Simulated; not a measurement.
**Be3Bi2: single-point calculation**

- system: Be3Bi2 (5 atoms in the cell)
- method: DFT, PBE, plane waves, PAW, no spin polarisation

The structure was made by a generator, so it may or may not be a known phase.

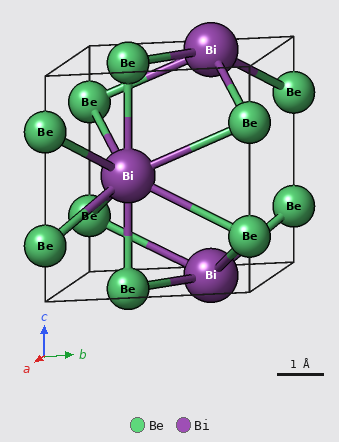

**Figure 1.** The structure as given in the input (ball-and-stick view of the cell of the calculation, seen slightly off an axis).

The input
```yaml
crystal:
  lattice:
    - [4.6977542781, 0.0, 0.0]
    - [-2.3488771391, 4.0683745456, 0.0]
    - [0.0, 0.0, 4.9854441831]
  atoms:
    - { symbol: Be, position: [0.0, 0.0, 0.7521986707] }
    - { symbol: Be, position: [0.0, 0.0, 0.2478013293] }
    - { symbol: Be, position: [0.6666666667, 0.3333333333, 0.0] }
    - { symbol: Bi, position: [0.6666666667, 0.3333333333, 0.5] }
    - { symbol: Bi, position: [0.3333333333, 0.6666666667, 0.0] }
basis:
  ecutwfc: 420
kpoints:
  mp_grid: { grid: [12, 12, 8] }
hamiltonian:
  xc: pbe
scf:
  occupations: { method: gaussian, width: 0.1 }
  n_extra_bands: 4
  mixing: { algorithm: broyden, beta: 0.5, ndim: 16 }
output:
  forces: true
  eigenvalues: true
  stress: true
```

Run as:
```bash
dft run input.yaml --threads 1 --pin off --max-ram 2560MiB --backend cpu --events-out ev --progress --plain --runs-dir out
```

Log
```
scf.n_extra_bands = 4 over 18 filled bands (N_el = 36.0): the run solves 22 bands
Engine: dft, aarch64-unknown-linux-gnu
Pseudopotentials: kind: paw
Pseudopotential: Be, paw, valence charge 2, recommended cutoff 420 eV (normal), Be.paw
Pseudopotential: Bi, paw, valence charge 15, recommended cutoff 420 eV (normal), Bi.paw
Functional definition: PBE
  parameter kappa = 0.804
  parameter beta = 0.06672455060314922
  exchange = pbe_x(kappa = kappa, mu = beta*pi^2/3)
  correlation = pbe_c(beta = beta)
Crystal: 5 atoms, lattice volume = 95.283 Å³
Basis set: ecut = 420 eV, 1883 PW (Γ), exchange–correlation on 64×64×72 points (8 copies of the dense FFT grid, shifted against one another)
Bands: 22, of which v1, the nominal top of the filled ones, is band 18 counted from 1 (17 counted from 0)
Symmetry: 12 space group operations
Space group: P-6m2 (ITA 187), of the structure as read, at distance tolerance 4.6e-5 Å
k-points: 95 of 1152 (time reversal used)
Non-local potential: Be, projectors of the file, l = 0: 2, l = 1: 2, l = 2: 1
Non-local potential: Bi, projectors of the file, l = 0: 2, l = 1: 2, l = 2: 2, l = 3: 2
PAW form: soft (Blöchl's): semilocal exchange-correlation on the pseudo side does not see the compensation charge
PAW one-centre angular grid: Be, 110 points (default); XC on 64 Gauss nodes
PAW one-centre angular grid: Bi, 590 points (default); XC on 64 Gauss nodes
Initial density: superposition of atomic densities (neutral atoms: chi_scale 0, normalization atom), corrected by the library's trained network
Initial wavefunctions: pseudopotential atomic-orbital guess
Functional: x = pbe(κ = 0.804, μ = 0.2195149727645171), c = pbe(β = 0.06672455060314922)
SCF iter   1: F=—  HF=-25067.669608 eV  |F-HF|=—  |Δ(HF+E_count)|=         —  Δρ=2.84e-3  dr2=2.16e-2  ethr=1.77e-3  ⟨swp⟩=6.3  Hψ=10619  notcnv=0
preconditioner: auto → Kerker (q_TF=auto, 2.320 Å⁻¹)  [metal: Δε(μ)=0.027 eV  Ē_g=7.186 eV  σ=0.100 eV  W_gap=0.15  n_scr=20 (ndim 16)  ℏωp=15.2 eV  f_vac=0.000  D(μ)=1.91/eV (n_scr^D=8)]
SCF iter   2: F=—  HF=-25067.664000 eV  |F-HF|=—  |Δ(HF+E_count)|=   5.61e-3  Δρ=1.75e-3  dr2=8.58e-3  ethr=6.01e-5  ⟨swp⟩=1.9  Hψ=3975  notcnv=0  κ⁻¹=1.0e0(r=1)
SCF iter   3: F=—  HF=-25067.662002 eV  |F-HF|=—  |Δ(HF+E_count)|=   2.00e-3  Δρ=3.40e-4  dr2=3.08e-4  ethr=2.38e-5  ⟨swp⟩=2.0  Hψ=2550  notcnv=0  κ⁻¹=4.5e-2(r=2)
SCF iter   4: F=—  HF=-25067.661936 eV  |F-HF|=—  |Δ(HF+E_count)|=   6.60e-5  Δρ=2.17e-4  dr2=9.04e-5  ethr=8.55e-7  ⟨swp⟩=2.5  Hψ=3275  notcnv=0  κ⁻¹=2.7e-3(r=3)
SCF iter   5: F=—  HF=-25067.661934 eV  |F-HF|=—  |Δ(HF+E_count)|=   1.11e-6  Δρ=8.50e-5  dr2=1.17e-5  ethr=2.51e-7  ⟨swp⟩=2.0  Hψ=3139  notcnv=0  κ⁻¹=2.3e-4(r=4)
SCF iter   6: F=—  HF=-25067.661934 eV  |F-HF|=—  |Δ(HF+E_count)|=   1.98e-7  Δρ=3.19e-5  dr2=1.59e-6  ethr=3.25e-8  ⟨swp⟩=2.3  Hψ=3150  notcnv=0  κ⁻¹=1.8e-5(r=5)
SCF iter   7: F=—  HF=-25067.661934 eV  |F-HF|=—  |Δ(HF+E_count)|=   1.09e-8  Δρ=1.35e-5  dr2=2.24e-7  ethr=4.41e-9  ⟨swp⟩=2.0  Hψ=2502  notcnv=0  κ⁻¹=6.4e-6(r=6)
SCF iter   8: F=-25067.661934 eV  HF=-25067.661934 eV  |F-HF|=8.70e-9  |Δ(HF+E_count)|=   7.18e-8  Δρ=4.96e-6  dr2=2.12e-8  ethr=2.78e-10  ⟨swp⟩=5.7  Hψ=8855  notcnv=0
SCF 1 converged in 8 iterations: F = -25067.661934 eV  dr2 = 2.12e-8
  greatest PAW one-centre occupation: 0.988 electrons in one spin orbital (limit 2), on the Bi atom at site 3 (counted from 0), in its partial waves of l = 2
```

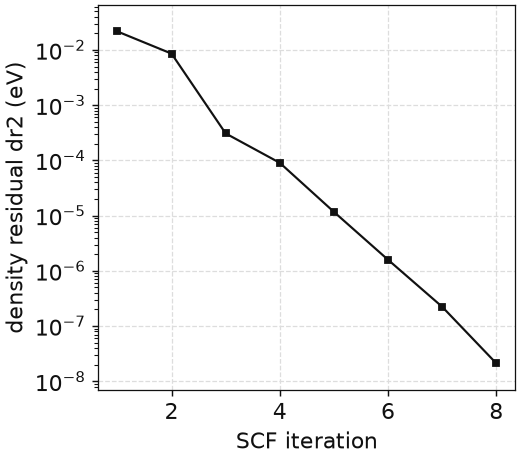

**Figure 2.** Convergence of the self-consistent field: density residual dr2 against the SCF iteration. The residual falls at every step.

```
SCF converged after 8 iterations
Stability not checked: this state was not tested for a lower state beside it, because the mixer in use, unlike msr1, does not test its closes by its own steps (another_mixer; see scf.mixing.algorithm and scf.lower_state_search)
Free energy (F): -25067.661934 eV
Harris-Foulkes:  -25067.661934 eV  (|F-HF|=8.70e-9)
Internal energy: -25067.652239 eV  (E = F + TS)
E sigma→0 (E₀):  -25067.657087 eV
Entropy (-TS):   -0.009695 eV (-1.939 meV/atom)
Fermi energy:    9.807844 eV
--- Per-component energies (eV) ---
  E_band       = -191.601905
  E_kinetic    = 657.136619
  E_local      = -3201.015736  (includes V_loc(G=0)·N_el)
  E_nonlocal   = 1132.951793
  E_hartree    = 1070.628470
  E_xc         = -357.725637
  E_vxc        = -345.784520  (∫ρ·V_xc dr)
  E_paw        = -21504.851794  (= ΣΔE_a)
  E_vpaw       = -576.145614  (= ΣTr[D̂ρ^β])
  E_aug_tail   = -0.000894  (compensation charges beyond the density's cutoff)
  E_ewald      = -2864.775059
  E_smearing   = -0.009695  (= −TS)
  E_closure    = 0.000000  (closes the sum)
  Σ components = -25067.661934   (vs F -25067.661934, Δ=0.00e0)
--- Forces (eV/Å), atoms counted from 1 ---
  atom   1  Be    -0.00000000    -0.00000000     0.00008854
  atom   2  Be    -0.00000000    -0.00000000    -0.00008854
  atom   3  Be    -0.00000000    -0.00000000     0.00000000
  atom   4  Bi     0.00000000     0.00000000     0.00000000
  atom   5  Bi     0.00000000     0.00000000     0.00000000
  max |Σ_I F_I| component: 6.48e-17 eV/Å
--- Stress (GPa, compression-positive) ---
        0.002986       0.000000       0.000000
        0.000000       0.002986       0.000000
        0.000000       0.000000      -0.000151
  P = ⅓ Tr σ = 0.0019 GPa (0.019 kbar)
--- Band table (eV; the first three rows and the last of 95) ---
  k-point 0: bands = ["-13.3138", "-13.2642", "-13.2642", "-13.2587", "-13.2587", "-13.0791", "-13.0791", "-13.0238", "-13.0197", "-13.0197", "-3.3720", "-0.0830", "4.5966", "7.0692", "7.0692", "7.9389", "7.9389", "7.9808", "8.3548", "10.9529", "12.1094", "12.4801"]
  k-point 1: bands = ["-13.3137", "-13.2661", "-13.2661", "-13.2584", "-13.2584", "-13.0776", "-13.0776", "-13.0239", "-13.0199", "-13.0199", "-3.2935", "-0.3214", "4.8358", "7.1587", "7.1587", "7.9705", "7.9888", "7.9888", "8.5121", "10.5734", "11.8173", "11.8173"]
  k-point 2: bands = ["-13.3132", "-13.2688", "-13.2688", "-13.2594", "-13.2594", "-13.0738", "-13.0738", "-13.0241", "-13.0207", "-13.0207", "-3.0600", "-0.8847", "5.3762", "7.4106", "7.4106", "7.8853", "8.1279", "8.1279", "8.9397", "10.0476", "10.8254", "10.8254"]
  k-point 94: bands = ["-13.3102", "-13.2619", "-13.2595", "-13.2565", "-13.2560", "-13.0726", "-13.0707", "-13.0315", "-13.0306", "-13.0184", "-1.5259", "-1.3062", "3.1068", "3.9356", "4.7928", "5.1409", "10.9175", "10.9640", "11.6515", "11.8699", "12.4609", "12.9345"]
```

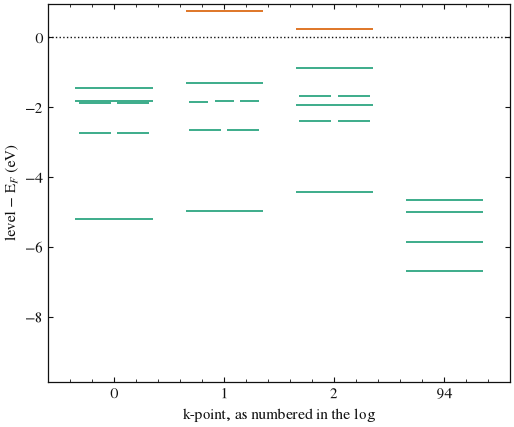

**Figure 3.** Kohn–Sham levels near the Fermi level (dotted) at the few k-points that the log prints; levels within 0.02 eV of each other stand side by side. The system is metallic on the full mesh.

Key numbers

```tsv
quantity	value
outcome	converged
space group (tolerance 0.01 Å)	P-6m2 (187)
electrons treated	36
free energy	−25067.6619 eV
Fermi energy	9.808 eV
gap on the k-point mesh	none (metallic)
pressure	0.00 GPa
largest force (length of the vector)	under 0.001 eV/Å
hardware	1 thread of Arm Neoverse V2, 24 GiB of memory available, shared host
wall time	19 s
peak memory	0.41 GiB
```

Notes

Settings chosen away from the usual ones: scf.n_extra_bands set to 4; scf.mixing.algorithm set to broyden; scf.mixing.beta set to 0.5; scf.mixing.ndim set to 16. Spin–orbit coupling is left out, which matters for Bi.
